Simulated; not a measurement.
# Infrared spectrum of Cs₂O from first principles

Cs₂O, trigonal, space group R3̄m (No. 166); a = 4.004 Å and c = 19.421 Å. Zone-centre modes computed with LDA by linear response (a plane-wave cutoff of 420 eV and 9 × 9 × 9 k-points), at the computed lattice constants. Each line is drawn with a width of 6 cm⁻¹, chosen for the plot; the lines are those of transverse modes, and the longitudinal ones of polar modes lie higher.

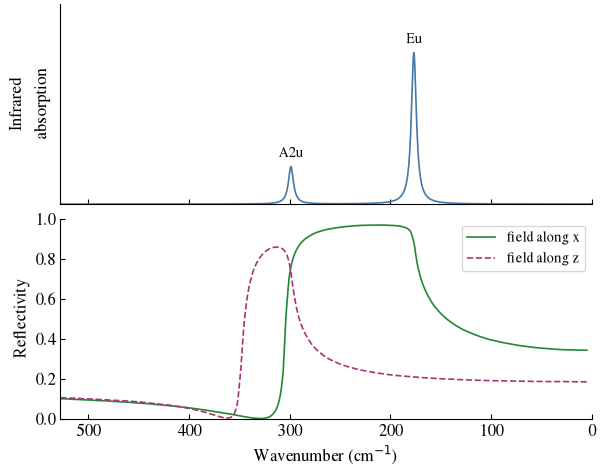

The primitive cell has three atoms, so there are 6 optical modes at the zone centre; they fall on four frequencies. The strongest infrared line is the Eu one at 176.7 cm⁻¹. With the field along x more than 80 % of the light is reflected from about 175 to 295 cm⁻¹: the reststrahlen band. The reflectivity treats each mode as an oscillator whose damping is assumed to be 2 % of its frequency.

Cost of the run (DFPT phonons, LDA, Cs2O, 3 atoms, k-mesh 9×9×9, cutoff 420 eV): 2.9 min of wall time on 2 threads of Arm Neoverse V2, shared host.
